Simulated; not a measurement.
# LiO: magnetic order and moments

Aim, for LiO: find which magnetic order is lowest.

Computed with an electronic-structure code (DFT PBE, scalar-relativistic, plane waves, PAW for the base; runs at other levels say so in their headings and inputs, unless a step's input says otherwise).

### 1 The structure to begin with

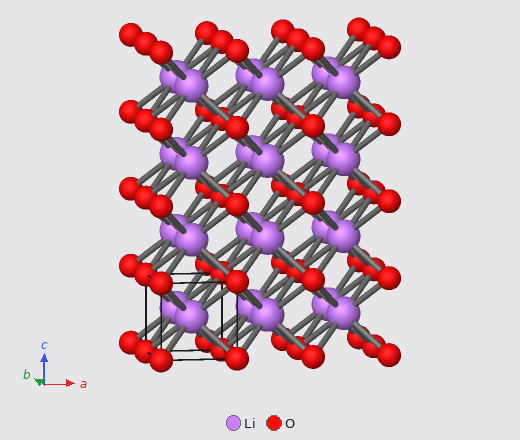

The starting structure, seen slightly off an axis (lithium purple, oxygen red). 3×2×4 cells are drawn. Atoms on the faces are drawn again on the opposite ones.

Coordinates:

```
Li O
1.0
     2.53812    0.00000    0.00000
     0.00000    2.53812    0.00000
     0.00000    0.00000    2.53812
Li O
1 1
Direct
  0.50000 0.50000 0.50000
  0.00000 0.00000 0.00000
```

The structure comes from the Materials Project (structure only); it is used as listed.

### 2 The base input

The input, input.yaml:

```yaml
crystal:
  lattice:
    - [2.538121, 0.0, 0.0]
    - [0.0, 2.538121, 0.0]
    - [0.0, 0.0, 2.538121]
  atoms:
    - { symbol: Li, position: [0.5, 0.5, 0.5] }
    - { symbol: O, position: [0.0, 0.0, 0.0], spin: 1.06 }
basis:
  ecutwfc: 420
kpoints:
  mp_grid: { grid: [16, 16, 16] }
hamiltonian:
  xc: pbe
scf:
  occupations: { method: gaussian, width: 0.1 }
output:
  forces: true
  stress: true
  eigenvalues: true
  populations: true
  write_density: true
  write_potential: true
  elf: true
  volumetric_format: npy
magnetization:
  spin_polarized: true
```

Its results, from an earlier run: -385.8211 eV/atom at zero smearing, pressure -0.80 GPa, largest force 0.000 eV/Å, no gap on the mesh, site moments O +0.97 μB, in 8 SCF cycles and 5.7 s.

### 3 Magnetic start with HSE06: ferromagnetic

The input, input.yaml:

```yaml
crystal:
  lattice:
    - [2.538121, 0.0, 0.0]
    - [0.0, 2.538121, 0.0]
    - [0.0, 0.0, 2.538121]
  atoms:
    - { symbol: Li, position: [0.5, 0.5, 0.5] }
    - { symbol: O, position: [0.0, 0.0, 0.0], spin: 1.0 }
basis:
  ecutwfc: 420
kpoints:
  mp_grid: { grid: [8, 8, 8] }
hamiltonian:
  xc: hse06
scf:
  occupations: { method: gaussian, width: 0.05 }
  lower_state_search: "off"
output:
  forces: true
  stress: true
  eigenvalues: true
  populations: true
magnetization:
  spin_polarized: true
```

Launch:

```sh
> dft run input.yaml --threads 1 --pin off --max-ram 2560MiB --backend cpu --events-out ev --progress --plain --runs-dir out
```

Standard output (excerpt; [...] marks lines left out):

```text
Warning: output.stress: scf.convergence.dr2_threshold = 1e-7 eV (the SCF's general default) is looser than the 2e-10 eV advised for a printed stress (1e-10 eV for each atom of the cell: 2). What an SCF threshold leaves in a stress goes as its square root, and in the free energy as the [...]
Warning: output.stress: scf.exx.energy_threshold = 1e-6 eV is looser than the 2e-8 eV advised for a stress under a hybrid functional (1e-8 eV for each atom of the cell: 2). Every SCF of the exchange loop can meet its threshold on dr2 while the loop round them stops early: no threshold on [...]
Warning: RAYON_NUM_THREADS=1 ignored (pool sized by the plan → 1); use --threads N
[...]
Pseudopotentials: kind: paw
Pseudopotential: Li, paw, valence charge 3, recommended cutoff 420 eV (normal), Li.paw
Pseudopotential: O, paw, valence charge 6, recommended cutoff 420 eV (normal), O.paw
Functional definition: HSE06
[...]
Crystal: 2 atoms, lattice volume = 16.351 Å³
Basis set: ecut = 420 eV, 305 PW (Γ), exchange–correlation on 36×36×36 points (8 copies of the dense FFT grid, shifted against one another)
Bands: 9, of which v1, the nominal top of the filled ones, is band 5 counted from 1 (4 counted from 0)
Symmetry: 48 space group operations
Space group: Pm-3m (ITA 221), of the structure as read, at distance tolerance 2.5e-5 Å
Magnetic group: BNS 221.92 (UNI 1594), of the structure as read, at distance tolerance 2.5e-5 Å
k-points: 35 of 512
[...]
Starting moments: Σ|m| = 1 μB on 1 of 2 sites
[...]
SCF iter   1: F=—  HF=-771.629215 eV  |F-HF|=—  |Δ(HF+E_count)|=         —  Δρ=2.67e-2 (↑1.94e-2 ↓2.67e-2)  dr2=1.60e-1  dr2_m=1.52e-2  M=0.963 μB ∫|m|=0.975 μB  β_m=1.00  ethr=1.77e-3  ⟨swp⟩=2.5  Hψ=3443  notcnv=0
[...]
Frozen-core exchange: fock
[...]
SCF iter   3: F=-771.026764 eV  HF=-771.026764 eV  |F-HF|=4.58e-9  |Δ(HF+E_count)|=   9.62e-8  Δρ=6.21e-6 (↑3.14e-6 ↓6.21e-6)  dr2=6.25e-9  dr2_m=9.35e-10  M=1.000 μB ∫|m|=1.110 μB  ethr=3.66e-10  ⟨swp⟩=3.1  Hψ=1202  notcnv=0  defer=2
[...]
hybrid outer 2: dexx = +1.486e-7 eV, tail = 2.41e-8 eV, Δε = 4.96e-3 eV (about 2.26e-4 eV left of the loop's levels)
this state was not tested for a lower state beside it, because the functional holds exact exchange (a hybrid, or Hartree-Fock), whose exchange loop this test does not read (fock_operator); the stability check (scf.self_checks: high) cannot read this state: a pseudopotential is PAW: the [...]
hybrid SCF converged: 2 outer / 8 inner (+11 warm-up), last move |dexx| = 1.49e-7 eV, tail = 2.41e-8 eV
Magnetization: 1.0000 μB (5.0000 up, 4.0000 down)
Absolute magnetization: 1.1099 μB (∫|ρ↑−ρ↓|, with the PAW one-centre terms)
Spin contamination: 0.0155 ħ² per cell (⟨S²⟩ above its minimum at these occupations)
Per-site moments (μB) at R_I (Å): [(-0.02108840956282851, 0.9067068713499897), (1.0254044405116989, 0.9067068713499897)]
Free energy (F): -771.026765 eV
Frozen-core exchange: fock
[...]
E sigma→0 (E₀):  -771.026287 eV
Entropy (-TS):   -0.000956 eV (-0.478 meV/atom)
Fermi energy:    3.771352 eV
[...]
--- Forces (eV/Å), atoms counted from 1 ---
  atom   1  Li     0.00000000     0.00000000     0.00000000
  atom   2  O      0.00000000     0.00000000    -0.00000000
[...]
--- Stress (GPa, compression-positive) ---
       -4.786726       0.000000      -0.000000
        0.000000      -4.786726      -0.000000
        0.000000       0.000000      -4.786726
  P = ⅓ Tr σ = -4.7867 GPa (-47.867 kbar)
--- Band table (eV; the first three rows and the last of 70) ---
  k-point 0 ↑: bands = ["-43.4691", "-17.8772", "0.8878", "0.8878", "0.8878", "12.6339", "21.3768", "21.3768", "25.1781"]
[...]
--- Löwdin populations: 2 sites ---
  site symbol       q [e]    m [muB]
     0     Li      2.2533    -0.0386
     1      O      6.6840     1.0657
  spilling = 0.006959 (of n_electrons = 9.000000)
```

Wall time 37 s (1 thread of Arm Neoverse V1, shared host); peak memory 0.95 GiB.

Read-out: -385.5131 eV/atom at zero smearing, pressure -4.79 GPa and no gap on the mesh. Site moments in spheres: O +1.03 μB; cell moment 1.00 μB. The log warns that the count of filled bands differs between k-points; that the state wasn't tested for a lower one.

[end of part 1 of 2]
